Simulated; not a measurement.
Run report: C4Co, single-point calculation

System: C4Co, multiplicity 2.
Method: UKS PBE0-D4/def2-TZVP.

The geometry comes from this level: r2SCAN-D4/def2-SVP.

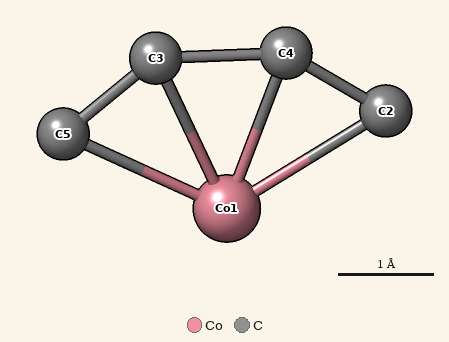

The input geometry (ball-and-stick view, seen at a tilt; atoms are numbered from 1 in the order of the input). Sticks mark near contacts. Bond lengths as drawn: C–C 1.29 to 1.38 Å and C–Co 1.91 to 2.00 Å.

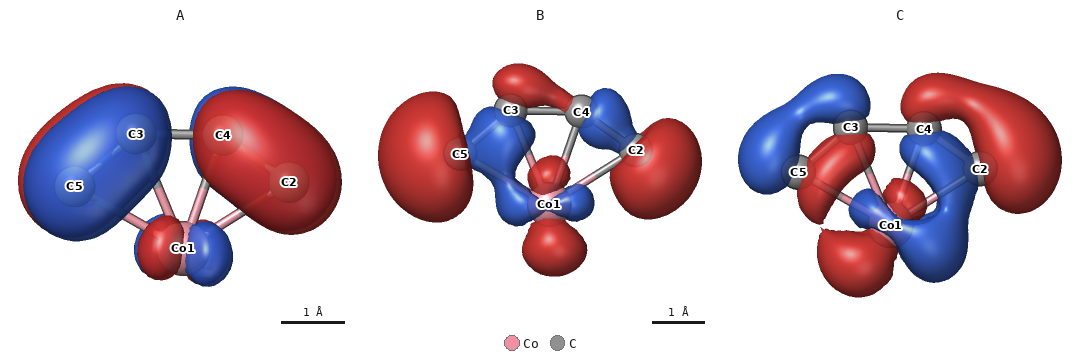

Three frontier orbitals at ±0.1 Å⁻³ᐟ² (blue and red are the two phases). B is the HOMO−1 (α) (−8.01 eV). By Hirshfeld shares it lies mainly on C5 (45 %), Co1 (25 %), C2 (20 %) and C3 (10 %); it is symmetric in the molecular plane (σ or in-plane lone-pair type). A is the HOMO (α) (−7.22 eV). C is the LUMO (α) (−4.14 eV). Its weight (Hirshfeld) is mainly on Co1 (45 %), C2 (30 %), C5 (10 %) and C4 (10 %); it is symmetric in the molecular plane (σ or in-plane lone-pair type). The HOMO–LUMO gap is 3.08 eV between the orbital energies.

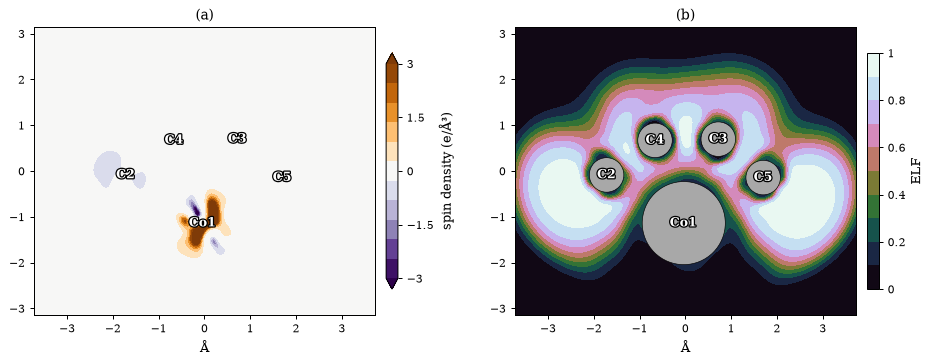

(a) spin density; (b) electron localisation function on the molecular plane. Grey discs, where drawn, cover atomic cores. The section cuts through Co and C sites. C–C (1.29 Å): the ELF peaks at about 0.85 between the atoms (a double or triple bond). C–Co (1.91 Å): the ELF peaks at about 0.65 in the valence shell of C, 0.6 Å from its nucleus, and is about 0.25 at the midpoint. C–C (1.38 Å): the ELF peaks at about 0.95 between the atoms (a covalent bond). C–Co (1.98 Å): the ELF peaks at about 0.60 in the valence shell of C, 0.7 Å from its nucleus, and is about 0.20 at the midpoint. The unpaired spin (1 electron) lies mostly on Co1 (about 1.3) and C5 (about 0.1), in electrons by Hirshfeld's partition, with opposite, polarisation-induced spin on C2.

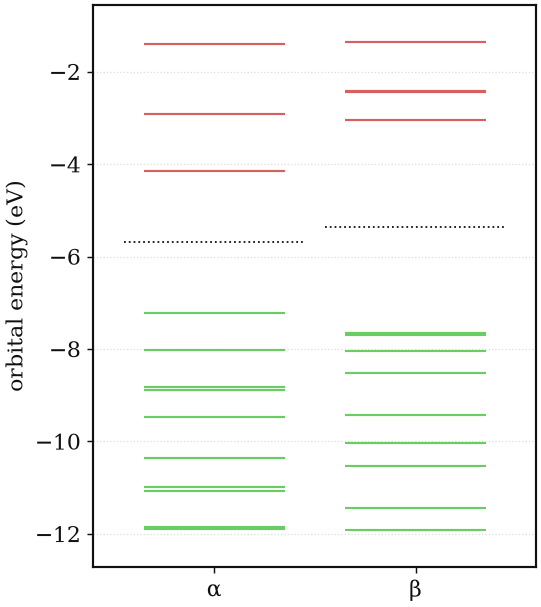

Orbital energies near the frontier for α and β spins; the dotted line parts filled from empty levels, and levels within 0.02 eV of each other stand side by side. α: highest filled −7.22 eV, lowest empty −4.14 eV, 3.08 eV apart; β: highest filled −7.66 eV, lowest empty −3.05 eV, 4.61 eV apart.

The input that produced these results follows, with the program's output.

### Input
```yaml
crystal:
  periodic: [false, false, false]
  atoms:
    - {symbol: Co, position_ang: [-1.121864, -0.185496, 0.032420]}
    - {symbol: C, position_ang: [0.147512, -1.672766, 0.384866]}
    - {symbol: C, position_ang: [0.592692, 0.787130, -0.175221]}
    - {symbol: C, position_ang: [0.752842, -0.550364, 0.134126]}
    - {symbol: C, position_ang: [-0.371182, 1.621496, -0.376201]}
basis:
  gaussian: {orbitals: def2-TZVP, initial_orbitals: start.molden}
magnetization: {spin_polarized: true, initial_magnetization: 1}
hamiltonian: {xc: pbe0, dispersion: d4}
scf: {omitted_lower_state_checks: [starts]}
output: {orbitals: {seedname: orbitals}}
```

Launch command:
```bash
dft run in.yaml --threads 4 --pin off --events-out ev --progress --plain --max-ram 8704MiB
```

### Output
```
Functional definition: PBE0
  name "PBE0"
  cite "Adamo & Barone, J. Chem. Phys. 110, 6158 (1999) doi:10.1063/1.478522"
  cite "Perdew, Burke & Ernzerhof, Phys. Rev. Lett. 77, 3865 (1996) doi:10.1103/PhysRevLett.77.3865"
  parent pbe
  parameter a = 0.25
  parameter kappa = 0.804
  parameter beta = 0.06672455060314922
  exchange = (1 - a)*pbe_x(kappa = kappa, mu = beta*pi^2/3) + a*exact_x
  correlation = pbe_c(beta = beta)
these checks for a lower state are left out or cut short: starts
1255 factors; their error is unknown
mean field evaluation 1: about -41754.4409 eV, gradient 8.4e1 eV
mean field evaluation 2: about -41757.2653 eV, gradient 3.3e0 eV
mean field evaluation 4: about -41757.5200 eV, gradient 3.0e-1 eV
mean field evaluation 8: about -41757.5209 eV, gradient 1.5e-4 eV
mean field -41757.52085086 eV, -1534.5605870050 hartree, gradient 4.8e-6 eV, S^2 1.458272; 0 other end points of the search recorded, 0 dependent functions left out
reference -41757.52087900 eV, -1534.5605880392 hartree; 26, 25 occupied and 143, 144 virtual orbitals, 1255 factors
Total energy: -41757.63741657 eV, -1534.5648707158 hartree
Checks for a lower state left out: starts
```

### Key numbers

- outcome: converged
- total energy: −41757.6374 eV
- mean-field energy: −41757.5209 eV
- dispersion energy: −0.1165 eV
- ⟨S²⟩: 1.458
- SCF solution under orbital rotations: stable
- HOMO (either spin): −7.22 eV
- LUMO (either spin): −4.14 eV
- hardware: 4 threads of Arm Neoverse N1, 77 GiB of memory available, shared host
- wall time: 20 s (CPU time 76 s)
- peak memory: 0.74 GiB

⟨S²⟩ is 1.46 against 0.75 for a pure state: the solution is spin-contaminated.
